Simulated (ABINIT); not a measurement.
Geometry relaxation of Pd (part 1 of 2)

System: Pd (Fm-3m, 1 atom in the cell).
Method: Kohn-Sham DFT of a periodic cell, LDA, HGH LDA, no spin polarisation (ABINIT 10.8.3).

The structure derives from an entry of the Crystallography Open Database.

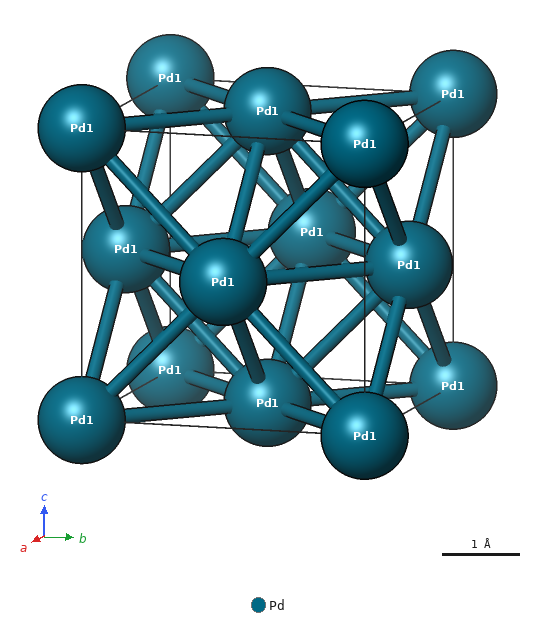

The structure as given in the input (ball-and-stick view of the cell 4 times as large as that of the calculation, set on its symmetry axes, seen slightly off an axis; atoms are numbered from 1 in the order of the input). An atom can appear more than once, as a periodic image. Near neighbours in the periodic cell (some may lie outside the picture): Pd has 12 Pd at 2.75 Å.

## Summary

```csv
quantity,value
outcome,converged
space group (tolerance 0.01 Å),Fm-3m (225)
electrons treated,10
free energy,−788.1970 eV
Fermi energy,3.372 eV
gap on the k-point mesh,none (metallic)
pressure,0.00 GPa
final volume,14.56 Å³
largest force (length of the vector) at the end,under 0.001 eV/Å
final cell,"a = 2.741 Å, b = 2.741 Å, c = 2.741 Å, α = 60.00°, β = 60.00°, γ = 60.00°"
hardware,"4 threads of Arm Neoverse V1, 24 GiB of memory available, shared host"
```

## Input file
```
pp_dirpath "./"
pseudos "Pd.hgh"

acell 5.2019751464 5.2019751464 5.2019751464
rprim
     0.0000000000     0.7071067812     0.7071067812
     0.7071067812     0.0000000000     0.7071067812
     0.7071067812     0.7071067812     0.0000000000
ntypat 1
znucl 46
natom 1
typat 1
chkprim 0
chksymtnons 0
tolsym 1.0e-6
xred
            0.0            0.0            0.0

ecut 1034.032677 eV
ecutsm 0.5

kptopt 1
ngkpt 9 9 9
nshiftk 1
shiftk 0.0 0.0 0.0

ixc 7

nband 9
occopt 3
tsmear 0.00183747

nstep 80
tolvrs 1.0e-12

iomode 3
prteig 0
prtebands 0
prtwf 0
prtden 0

ionmov 2
optcell 2
ntime 50
tolmxf 2.0e-5
dilatmx 1.08
```

Launched with:
```bash
mpirun --bind-to none -np 4 abinit run.abi > log 2>&1
```

## The program's output
```
.Version 10.8.3 of ABINIT
 Symmetries : space group Fm -3 m (#225); Bravais cF (face-center cubic)
================================================================================
 Values of the parameters that define the memory need of the present run
     intxc =       0    ionmov =       2      iscf =       7    lmnmax =       6
     lnmax =       6     mgfft =      32  mpssoang =       3    mqgrid =    3001
     natom =       1  nloc_mem =       1    nspden =       1   nspinor =       1
    nsppol =       1      nsym =      48    n1xccc =       0    ntypat =       1
    occopt =       3   xclevel =       1
       mpw =        1420          nfft =       32768          nkpt =          35
================================================================================
================================================================================

--------------------------------------------------------------------------------
------------- Echo of variables that govern the present computation ------------
--------------------------------------------------------------------------------
 -outvars: echo values of preprocessed input variables --------
            acell      5.2019751464E+00  5.2019751464E+00  5.2019751464E+00 Bohr
              amu      1.06420000E+02
          chkprim           0
      chksymtnons           0
          dilatmx      1.08000000E+00
             ecut      3.80000000E+01 Hartree
           ecutsm      5.00000000E-01 Hartree
           ionmov           2
              ixc           7
         kptrlatt        9    0    0      0    9    0      0    0    9
          kptrlen      4.68177763E+01
            natom           1
            nband           9
            ngfft          32      32      32
             nkpt          35
            nstep          80
             nsym          48
            ntime          50
           ntypat           1
           occopt           3
          optcell           2
           prtden           0
        prtebands           0
           prteig           0
            prtwf           0
            rprim      0.0000000000E+00  7.0710678120E-01  7.0710678120E-01
                       7.0710678120E-01  0.0000000000E+00  7.0710678120E-01
                       7.0710678120E-01  7.0710678120E-01  0.0000000000E+00
          spgroup         225
           tolmxf      2.00000000E-05
           tolsym      1.00000000E-06
           tolvrs      1.00000000E-12
           tsmear      1.83747000E-03 Hartree
            typat      1
            znucl       46.00000

================================================================================

 chkinp: Checking input parameters for consistency.

================================================================================
== DATASET  1 ==================================================================

--- !DatasetInfo
iteration_state: {dtset: 1, }
dimensions: {natom: 1, nkpt: 35, mband: 9, nsppol: 1, nspinor: 1, nspden: 1, mpw: 1420, }
cutoff_energies: {ecut:  38.0, pawecutdg:  -1.0, }
electrons: {nelect:   1.00000000E+01, charge:   0.00000000E+00, occopt:   3.00000000E+00, tsmear:   1.83747000E-03, }
meta: {optdriver: 0, ionmov: 2, optcell: 2, iscf: 7, paral_kgb: 0, }
...

 Exchange-correlation functional for the present dataset will be:
  LDA: Perdew-Wang 92 LSD fit to Ceperley-Alder data - ixc=7
  J.P.Perdew and Y.Wang, PRB 45, 13244 (1992)

 Real(R)+Recip(G) space primitive vectors, cartesian coordinates (Bohr,Bohr^-1):
 R(1)=  0.0000000  3.6783519  3.6783519  G(1)= -0.1359304  0.1359304  0.1359304
 R(2)=  3.6783519  0.0000000  3.6783519  G(2)=  0.1359304 -0.1359304  0.1359304
 R(3)=  3.6783519  3.6783519  0.0000000  G(3)=  0.1359304  0.1359304 -0.1359304
 Unit cell volume ucvol=  9.9538209E+01 bohr^3
 Angles (23,13,12)=  6.00000000E+01  6.00000000E+01  6.00000000E+01 degrees

 getcut: wavevector=  0.0000  0.0000  0.0000  ngfft=  32  32  32
         ecut(hartree)=     44.323   => boxcut(ratio)=   2.05258

--- Pseudopotential description ------------------------------------------------
- pspini: atom type   1  psp file is ./Pd.hgh
  46.00000  10.00000     10605                znucl, zion, pspdat
    3    1    2    0      2001   0.00000      pspcod,pspxc,lmax,lloc,mmax,r2well

 pspatm : COMMENT -
  the projectors are not normalized,
  so that the KB energies are not consistent with
  definition in PRB44, 8503 (1991).
  However, this does not influence the results obtained hereafter.

   3.96896219E+02                                ecore*ucvol(ha*bohr**3)
--------------------------------------------------------------------------------

================================================================================

=== [ionmov= 2] Broyden-Fletcher-Goldfarb-Shanno method (forces)
================================================================================

--- Iteration: ( 1/50) Internal Cycle: (1/1)
--------------------------------------------------------------------------------

---SELF-CONSISTENT-FIELD CONVERGENCE--------------------------------------------

--- !BeginCycle
iteration_state: {dtset: 1, itime: 1, icycle: 1, }
solver: {iscf: 7, nstep: 80, nline: 4, wfoptalg: 0, }
tolerances: {tolvrs: 1.00E-12, }
...

     iter   Etot(hartree)      deltaE(h)  residm     vres2
 ETOT  1  -27.803017283647    -2.780E+01 6.652E-02 5.994E+03
 ETOT  2  -28.429708134683    -6.267E-01 3.065E-03 2.390E+03
 ETOT  3  -28.958938197455    -5.292E-01 1.604E-02 3.279E+01
 ETOT  4  -28.965524949879    -6.587E-03 2.277E-04 5.078E-01
 ETOT  5  -28.965641782773    -1.168E-04 5.098E-06 1.810E-02
 ETOT  6  -28.965645285936    -3.503E-06 1.262E-06 3.119E-05
 ETOT  7  -28.965645288966    -3.030E-09 2.633E-07 1.411E-06
 ETOT  8  -28.965645289295    -3.292E-10 3.541E-08 4.438E-08
 ETOT  9  -28.965645289306    -1.091E-11 6.043E-08 4.086E-11
 ETOT 10  -28.965645289306     2.274E-13 4.366E-09 1.498E-13

 At SCF step   10       vres2   =  1.50E-13 < tolvrs=  1.00E-12 =>converged.

 Cartesian components of stress tensor (hartree/bohr^3)
  sigma(1 1)=  9.22529622E-05  sigma(3 2)=  0.00000000E+00
  sigma(2 2)=  9.22529622E-05  sigma(3 1)=  0.00000000E+00
  sigma(3 3)=  9.22529622E-05  sigma(2 1)=  0.00000000E+00

--- !ResultsGS
iteration_state: {dtset: 1, itime: 1, icycle: 1, }
comment   : Summary of ground state results
lattice_vectors:
- [  0.0000000,   3.6783519,   3.6783519, ]
- [  3.6783519,   0.0000000,   3.6783519, ]
- [  3.6783519,   3.6783519,   0.0000000, ]
lattice_lengths: [   5.20198,    5.20198,    5.20198, ]
lattice_angles: [ 60.000,  60.000,  60.000, ] # degrees, (23, 13, 12)
lattice_volume:   9.9538209E+01
convergence: {deltae:  2.274E-13, res2:  1.498E-13, residm:  4.366E-09, diffor: null, }
etotal    :  -2.89656453E+01
entropy   :   0.00000000E+00
fermie    :   1.18681723E-01
cartesian_stress_tensor: # hartree/bohr^3
- [  9.22529622E-05,   0.00000000E+00,   0.00000000E+00, ]
- [  0.00000000E+00,   9.22529622E-05,   0.00000000E+00, ]
- [  0.00000000E+00,   0.00000000E+00,   9.22529622E-05, ]
pressure_GPa:  -2.7142E+00
xred      :
- [  0.0000E+00,   0.0000E+00,   0.0000E+00, Pd]
cartesian_forces: # hartree/bohr
- [ -0.00000000E+00,  -0.00000000E+00,  -0.00000000E+00, ]
force_length_stats: {min:   0.00000000E+00, max:   0.00000000E+00, mean:   0.00000000E+00, }
...

 Integrated electronic density in atomic spheres:
 ------------------------------------------------
 Atom  Sphere_radius  Integrated_density
    1        2.00000          7.37892561

---OUTPUT-----------------------------------------------------------------------

 Cartesian coordinates (xcart) [bohr]
  0.00000000000000E+00  0.00000000000000E+00  0.00000000000000E+00
 Reduced coordinates (xred)
  0.00000000000000E+00  0.00000000000000E+00  0.00000000000000E+00
 Cartesian forces (fcart) [Ha/bohr]; max,rms= 0.00000E+00 0.00000E+00 (free atoms)
 -0.00000000000000E+00 -0.00000000000000E+00 -0.00000000000000E+00
 Gradient of E wrt nuclear positions in reduced coordinates (gred)
  0.00000000000000E+00  0.00000000000000E+00  0.00000000000000E+00
 Scale of Primitive Cell (acell) [bohr]
  5.20197514640000E+00  5.20197514640000E+00  5.20197514640000E+00
 Real space primitive translations (rprimd) [bohr]
  0.00000000000000E+00  3.67835190165330E+00  3.67835190165330E+00
  3.67835190165330E+00  0.00000000000000E+00  3.67835190165330E+00
  3.67835190165330E+00  3.67835190165330E+00  0.00000000000000E+00
 Unitary Cell Volume (ucvol) [Bohr^3]=  9.95382087230627E+01
 Angles (23,13,12)= [degrees]
  6.00000000000000E+01  6.00000000000000E+01  6.00000000000000E+01
 Lengths [Bohr]
  5.20197514649897E+00  5.20197514649897E+00  5.20197514649897E+00
 Stress tensor in cartesian coordinates (strten) [Ha/bohr^3]
  9.22529621881010E-05  0.00000000000000E+00  0.00000000000000E+00
  0.00000000000000E+00  9.22529621880941E-05  0.00000000000000E+00
  0.00000000000000E+00  0.00000000000000E+00  9.22529621880802E-05
 Total energy (etotal) [Ha]= -2.89656452893057E+01

--- Iteration: ( 2/50) Internal Cycle: (1/1)
--------------------------------------------------------------------------------

---SELF-CONSISTENT-FIELD CONVERGENCE--------------------------------------------

--- !BeginCycle
iteration_state: {dtset: 1, itime: 2, icycle: 1, }
solver: {iscf: 7, nstep: 80, nline: 4, wfoptalg: 0, }
tolerances: {tolvrs: 1.00E-12, }
...

     iter   Etot(hartree)      deltaE(h)  residm     vres2
 ETOT  1  -28.965597849421    -2.897E+01 8.878E-06 5.030E-01
 ETOT  2  -28.965640326356    -4.248E-05 2.221E-08 2.517E-01
 ETOT  3  -28.965697780847    -5.745E-05 1.643E-06 9.573E-04
 ETOT  4  -28.965697937983    -1.571E-07 7.094E-09 2.158E-06
 ETOT  5  -28.965697938192    -2.089E-10 3.027E-10 5.610E-09
 ETOT  6  -28.965697938193    -5.542E-13 6.891E-13 3.070E-12
 ETOT  7  -28.965697938192     2.025E-13 1.035E-12 4.566E-15

 At SCF step    7       vres2   =  4.57E-15 < tolvrs=  1.00E-12 =>converged.

 Cartesian components of stress tensor (hartree/bohr^3)
  sigma(1 1)=  3.50772166E-05  sigma(3 2)=  0.00000000E+00
  sigma(2 2)=  3.50772166E-05  sigma(3 1)=  0.00000000E+00
  sigma(3 3)=  3.50772166E-05  sigma(2 1)=  0.00000000E+00
```
